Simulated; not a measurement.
## Single-point calculation, with input and output: GaPt3

GaPt3 (Fmmm, 8 atoms in the cell), computed with DFT PBE, scalar-relativistic, plane waves, PAW, no spin polarisation.

The structure derives from a Materials Project entry. Figures and captions count atoms from 1; the log counts them from 0 in places.

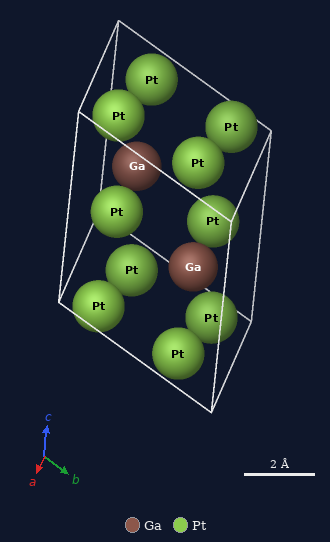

Fig. 1: The input geometry (spheres-only view of the cell of the calculation, seen at an oblique angle). An atom can appear more than once, as a periodic image.

### Input
```yaml
crystal:
  lattice:
    - [3.8878229119, 3.8919374937, 0.0]
    - [3.8878229119, -3.8919374937, 0.0]
    - [-3.8878229119, 0.0, -3.9669868531]
  atoms:
    - { symbol: Ga, position: [0.24976473, 0.24976473, 0.49952946] }
    - { symbol: Ga, position: [0.75023527, 0.75023527, 0.50047054] }
    - { symbol: Pt, position: [0.7931422, 0.2068578, 0.0] }
    - { symbol: Pt, position: [0.7066586, 0.7066586, 0.0] }
    - { symbol: Pt, position: [0.2933414, 0.2933414, 0.0] }
    - { symbol: Pt, position: [0.2068578, 0.7931422, 0.0] }
    - { symbol: Pt, position: [0.25, 0.75, 0.5] }
    - { symbol: Pt, position: [0.75, 0.25, 0.5] }
basis:
  ecutwfc: 420
  fft_grid_basis: typed
kpoints:
  mp_grid: { grid: [8, 8, 8] }
hamiltonian:
  xc: pbe
  pseudopotentials: { kind: paw }
scf:
  occupations: { method: gaussian, width: 0.05 }
  n_extra_bands: 8
output:
  forces: true
  stress: false
  eigenvalues: true
  bader: false
  write_density: false
  volumetric_format: npy
  band_densities:
    - { e_range: [-0.25, 0.25] }
    - { e_range: [-1.2, 0.0] }
    - { e_range: [0.0, 1.2] }
    - { e_range: [-10.93, -7.28] }
    - { e_range: [-7.28, -3.64] }
    - { e_range: [-14.76, -14.61] }
  dos:
    e_range: [-30, 8]
    de: 0.02
    method: { smearing: { sigma: 0.03, scheme: gaussian } }
    projected: { site_lists: { Ga: [Ga], Pt: [Pt] } }
checkpoint:
  read: start.run
  write: ck
  compress: false
  write_wavefunctions: false
  write_every: 100000
```

Hardware: 2 threads of Arm Neoverse N1, 98 GiB of memory available, shared host.

Command:
```bash
dft run input.yaml --threads 2 --pin off --max-ram 4096MiB --backend cpu --events-out ev --progress --plain --runs-dir out
```

### The program's output
```
scf.n_extra_bands = 8 over 67 filled bands (N_el = 134.0): the run solves 75 bands
Engine: dft, aarch64-unknown-linux-gnu
Pseudopotentials: kind: paw
Pseudopotential: Ga, paw, valence charge 13, recommended cutoff 420 eV (normal), Ga.paw
Pseudopotential: Pt, paw, valence charge 18, recommended cutoff 420 eV (normal), Pt.paw
Functional definition: PBE
  parameter kappa = 0.804
  parameter beta = 0.06672455060314922
  exchange = pbe_x(kappa = kappa, mu = beta*pi^2/3)
  correlation = pbe_c(beta = beta)
Crystal: 8 atoms, lattice volume = 120.050 Å³
Basis set: ecut = 420 eV, 2341 PW (Γ), exchange–correlation on 80×80×80 points (8 copies of the dense FFT grid, shifted against one another)
Bands: 75, of which v1, the nominal top of the filled ones, is band 67 counted from 1 (66 counted from 0)
Symmetry: 8 space group operations
Space group: Fmmm (ITA 69), of the structure as read, at distance tolerance 4.9e-5 Å
k-points: 95 of 512
Non-local potential: Ga, projectors of the file, l = 0: 2, l = 1: 2, l = 2: 3, l = 3: 1
Non-local potential: Pt, projectors of the file, l = 0: 3, l = 1: 2, l = 2: 2, l = 3: 1
PAW form: soft (Blöchl's): semilocal exchange-correlation on the pseudo side does not see the compensation charge
PAW one-centre angular grid: Ga, 590 points (default); XC on 64 Gauss nodes
PAW one-centre angular grid: Pt, 590 points (default); XC on 64 Gauss nodes
Initial density: read from a saved state, or passed on in memory by an earlier SCF of this step, an earlier step, the calling program or the single point that the run made first
Stability of the state it starts from, as read at its close in the unpolarized treatment: not read negative (Ritz values of 1 − χ₀K, real part plus size of imaginary part, from 0.99 to 1.6, by its mixing steps under the symmetry group of the SCF that read it)
Initial wavefunctions: pseudopotential atomic-orbital guess
Functional: x = pbe(κ = 0.804, μ = 0.2195149727645171), c = pbe(β = 0.06672455060314922)
iter 1 solved again at ethr=2.63e-8 eV; its pass at ethr=3.10e-3 eV (dr2=3.53e-5 eV) is discarded
SCF iter   1: F=—  HF=-82707.637007 eV  |F-HF|=—  |Δ(HF+E_count)|=         —  Δρ=4.99e-6  dr2=3.21e-8  ethr=2.63e-8  ⟨swp⟩=3.2  Hψ=43839  notcnv=0
preconditioner: auto → Kerker (q_TF=auto, 2.779 Å⁻¹)  [metal: Δε(μ)=0.020 eV  Ē_g=9.247 eV  σ=0.050 eV  W_gap=0.22  n_scr=50 (ndim 8)  ℏωp=31.4 eV  f_vac=0.000  D(μ)=3.75/eV (n_scr^D=26)]
SCF iter   2: F=-82707.637007 eV  HF=-82707.637007 eV  |F-HF|=4.89e-9  |Δ(HF+E_count)|=   7.39e-9  Δρ=2.87e-6  dr2=1.19e-8  ethr=2.40e-11  ⟨swp⟩=5.9  Hψ=28202  notcnv=0
SCF 1 converged in 2 iterations: F = -82707.637007 eV  dr2 = 1.19e-8
  greatest PAW one-centre occupation: 1.000 electrons in one spin orbital (limit 2), on the Pt atom at site 5 (counted from 0), in its partial waves of l = 0
NSCF: frozen V_eff on 95 k-points
SCF converged after 2 iterations
Free energy (F): -82707.637007 eV
Harris-Foulkes:  -82707.637007 eV  (|F-HF|=4.89e-9)
Internal energy: -82707.632323 eV  (E = F + TS)
E sigma→0 (E₀):  -82707.634665 eV
Entropy (-TS):   -0.004685 eV (-0.586 meV/atom)
Fermi energy:    20.670402 eV
--- Per-component energies (eV) ---
  E_band       = -833.157126
  E_kinetic    = 4065.741348
  E_local      = -12218.770245  (includes V_loc(G=0)·N_el)
  E_nonlocal   = 2050.801023
  E_hartree    = 4884.481962
  E_xc         = -1712.491960
  E_vxc        = -1938.231660  (∫ρ·V_xc dr)
  E_paw        = -60706.631755  (= ΣΔE_a)
  E_vpaw       = -2561.656101  (= ΣTr[D̂ρ^β])
  E_aug_tail   = 0.000939  (compensation charges beyond the density's cutoff)
  E_ewald      = -19070.763634
  E_smearing   = -0.004685  (= −TS)
  E_closure    = 0.000000  (closes the sum)
  Σ components = -82707.637007   (vs F -82707.637007, Δ=0.00e0)
--- Forces (eV/Å), atoms counted from 1 ---
  atom   1  Ga     0.00000000     0.00000000    -0.00318544
  atom   2  Ga     0.00000000     0.00000000     0.00318544
  atom   3  Pt     0.00000000    -0.08022666     0.00000000
  atom   4  Pt     0.08623943     0.00000000     0.00000000
  atom   5  Pt    -0.08623943     0.00000000     0.00000000
  atom   6  Pt     0.00000000     0.08022666     0.00000000
  atom   7  Pt     0.00000000     0.00000000     0.00000000
  atom   8  Pt     0.00000000     0.00000000     0.00000000
  max |Σ_I F_I| component: 2.78e-17 eV/Å
--- Band table (eV; the first three rows and the last of 95) ---
  k-point 0: bands = ["-77.6145", "-77.6001", "-77.6000", "-77.5906", "-77.5643", "-77.5606", "-32.0644", "-32.0095", "-31.9705", "-31.9695", "-31.9685", "-31.9678", "-31.9437", "-31.8620", "-31.7811", "-31.7810", "-31.7145", "-31.7124", "-31.7119", "-31.7051", "-31.7026", "-31.6953", "-31.6806", "-31.6800", "5.9404", "5.9459", "5.9490", "5.9492", "5.9522", "5.9654", "5.9720", "5.9722", "6.0189", "6.0317", "9.7568", "12.2934", "13.7976", "14.6441", "14.6773", "14.6785", "15.2463", "15.2481", "15.2798", "15.4337", "15.7648", "16.7718", "16.7814", "17.2102", "18.1727", "18.3003", "18.3078", "18.3141", "18.3152", "18.3170", "18.4261", "18.4754", "18.6611", "18.6712", "18.7652", "19.0780", "19.4111", "19.7620", "19.9480", "19.9501", "20.3177", "20.4357", "20.9116", "21.2596", "21.2664", "22.0733", "22.1009", "22.1228", "22.7889", "24.9327", "25.0528"]
  k-point 1: bands = ["-77.6140", "-77.6001", "-77.6000", "-77.5906", "-77.5643", "-77.5611", "-32.0526", "-31.9997", "-31.9710", "-31.9702", "-31.9538", "-31.9530", "-31.9437", "-31.8623", "-31.7833", "-31.7832", "-31.7204", "-31.7199", "-31.7195", "-31.7146", "-31.7071", "-31.6991", "-31.6847", "-31.6841", "5.9422", "5.9503", "5.9554", "5.9555", "5.9586", "5.9657", "5.9750", "5.9752", "6.0155", "6.0324", "9.9422", "12.3624", "13.8996", "14.6732", "14.6740", "14.7534", "15.2015", "15.3182", "15.3193", "15.6101", "15.7884", "16.7397", "16.7475", "17.3138", "17.4562", "17.7641", "17.7644", "18.1368", "18.1383", "18.1791", "18.1921", "18.3274", "18.7768", "18.8398", "18.8455", "19.4354", "19.5073", "19.5515", "20.2000", "20.2693", "20.3361", "20.3402", "20.3561", "20.9402", "20.9438", "21.7324", "22.6736", "22.6943", "23.2049", "25.2051", "25.5182"]
  k-point 2: bands = ["-77.6127", "-77.6002", "-77.6000", "-77.5906", "-77.5643", "-77.5624", "-32.0201", "-31.9722", "-31.9593", "-31.9585", "-31.9439", "-31.9274", "-31.9266", "-31.8629", "-31.7903", "-31.7902", "-31.7509", "-31.7410", "-31.7407", "-31.7400", "-31.7146", "-31.6979", "-31.6953", "-31.6948", "5.9464", "5.9611", "5.9664", "5.9709", "5.9709", "5.9742", "5.9823", "5.9824", "6.0073", "6.0337", "10.4837", "12.5672", "14.0509", "14.6554", "14.6556", "15.0033", "15.0719", "15.4661", "15.4669", "15.8619", "16.0614", "16.4673", "16.6248", "16.6284", "17.4720", "17.4758", "17.5454", "17.5737", "17.6108", "17.6118", "17.8657", "18.1386", "18.7305", "18.7976", "18.8007", "18.9707", "19.2662", "19.3452", "19.6945", "19.9489", "19.9533", "20.0661", "20.1143", "21.3186", "21.5530", "21.5536", "23.6315", "23.6504", "24.2999", "25.2495", "26.3504"]
  k-point 94: bands = ["-77.6027", "-77.6007", "-77.6006", "-77.6000", "-77.5644", "-77.5619", "-31.9732", "-31.9577", "-31.9534", "-31.9153", "-31.8843", "-31.8841", "-31.8641", "-31.8427", "-31.8312", "-31.8252", "-31.7964", "-31.7905", "-31.7831", "-31.7730", "-31.7356", "-31.7118", "-31.7114", "-31.6994", "5.9583", "5.9780", "5.9789", "5.9906", "5.9930", "5.9937", "5.9937", "5.9950", "6.0013", "6.0349", "12.1157", "12.9817", "13.2069", "14.2764", "14.3757", "14.8519", "15.3155", "15.5551", "15.5998", "15.7825", "16.2202", "16.4157", "16.4648", "16.4918", "16.8160", "16.8290", "17.4499", "17.6193", "17.6230", "17.6960", "17.7446", "17.9307", "18.0647", "18.1575", "18.4003", "18.6466", "18.6469", "18.9736", "19.1780", "19.7876", "19.8114", "19.9902", "20.0334", "21.1514", "22.0229", "22.1391", "24.0731", "25.7217", "26.6136", "26.8164", "26.9474"]
--- Band densities, each state counted as filled ---
  window                                       electrons  max residual (eV)  cut levels
  e_range: [-0.25, 0.25]                        2.117188             2.0e-4           0
  e_range: [-1.2, 0]                            9.128906             2.3e-6           0
  e_range: [0, 1.2]                             2.609375             2.4e-6           0
  e_range: [-10.93, -7.28]                      4.199219             1.6e-6           0
  e_range: [-7.28, -3.64]                      26.960938             2.3e-6           0
  e_range: [-14.76, -14.61]                    20.000000             1.4e-6           0
```

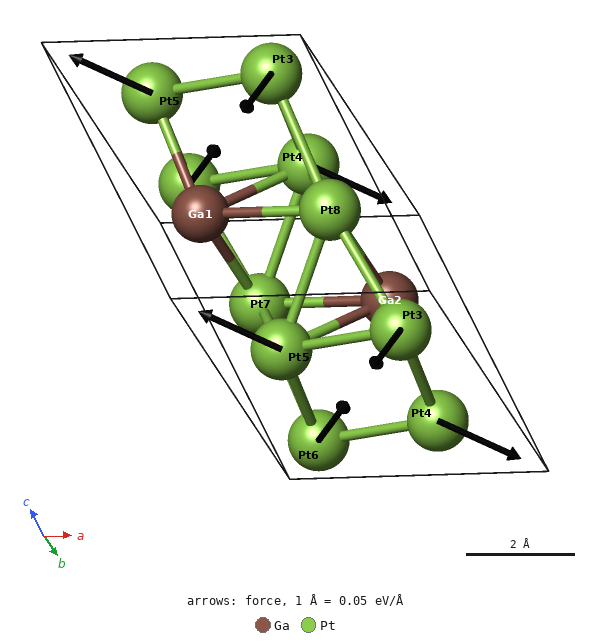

Fig. 2: Forces on the atoms as black arrows (ball-and-stick view of the cell of the calculation, seen at an oblique angle; atoms are numbered from 1 in the order of the input); the smallest are left out. The largest act on Pt4, Pt5 (0.09 eV/Å); Pt3, Pt6 (0.08 eV/Å). The geometry is not a stationary point of this energy.

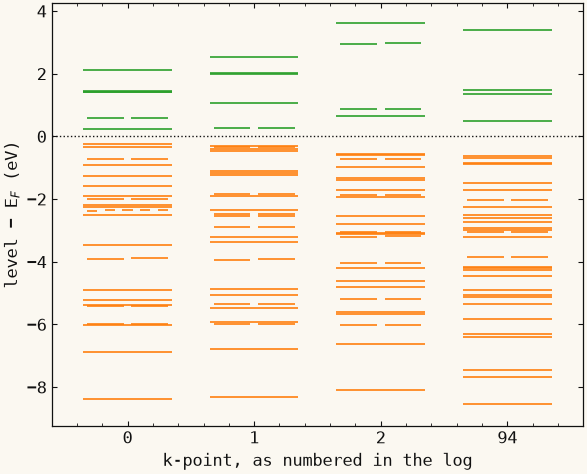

Fig. 3: Kohn–Sham levels near the Fermi level (dotted) at the few k-points that the log prints; levels within 0.02 eV of each other stand side by side. The system is metallic on the full mesh.

### Key numbers

- outcome: converged
- space group (tolerance 0.01 Å): Fmmm (69)
- electrons treated: 134
- free energy: −82707.6370 eV
- Fermi energy: 20.670 eV
- gap on the k-point mesh: none (metallic)
- largest force (length of the vector): 0.086 eV/Å
- wall time: 79 s (CPU time 2.6 min)
- peak memory: 0.94 GiB

### Notes

Spin–orbit coupling is left out, which matters for Pt.
